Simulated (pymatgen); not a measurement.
# X-ray and neutron powder patterns of NaBF₄

NaBF₄, orthorhombic, space group Cmcm (No. 63), with a = 6.837 Å, b = 6.262 Å and c = 6.792 Å. Both patterns were computed from this one structure by kinematic theory, for Cu Kα₁ radiation (1.5406 Å) and neutrons of 1.225 Å (nuclear scattering alone). The axis d doesn’t depend on the wavelength, so lines of the same planes stand at the same place.

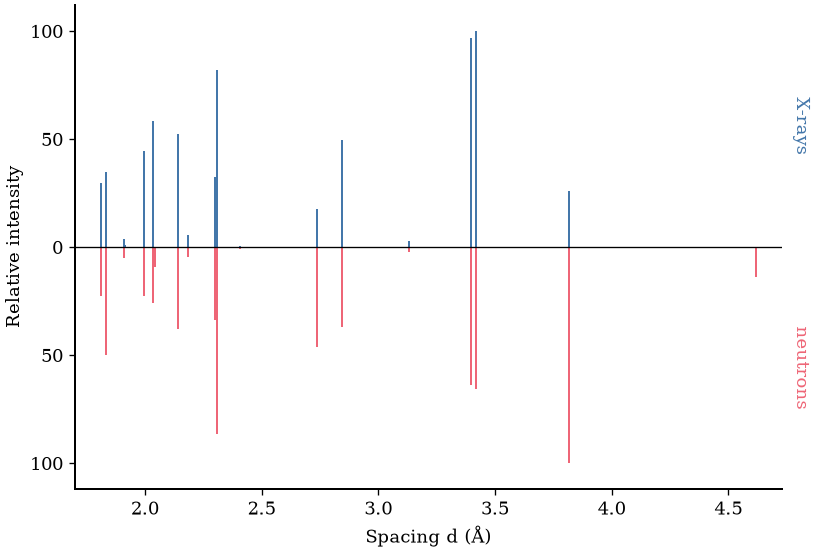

In the range that both cover, (200) (d = 3.418 Å) is the strongest line with X-rays and (111) (d = 3.819 Å) with neutrons. (111) goes from 26 % with X-rays to 100 % with neutrons. (200) goes from 100 % with X-rays to 66 % with neutrons. X-rays scatter from electrons, so Na with 11 of them outweighs B with 5, and the atoms' scattering falls off towards small d. Neutrons scatter from nuclei, without such a fall-off, and with scattering lengths that have nothing to do with the number of electrons: 3.6 fm for Na, 5.7 fm for F and 5.3 fm for B. The X-ray pattern was computed with a B factor of 1.1 Å², the neutron pattern with B factors of 1.5 to 1.7 Å². Both patterns are scaled to their strongest line in the range shown; lines under about 0.5 % are missing.

Run times and hardware (pymatgen, NaBF4), all on 1 thread of Arm Neoverse N1, shared host:

| run | wall time |
| --- | --- |
| X-ray powder pattern | 1.9 s |
| neutron powder pattern | 1.9 s |
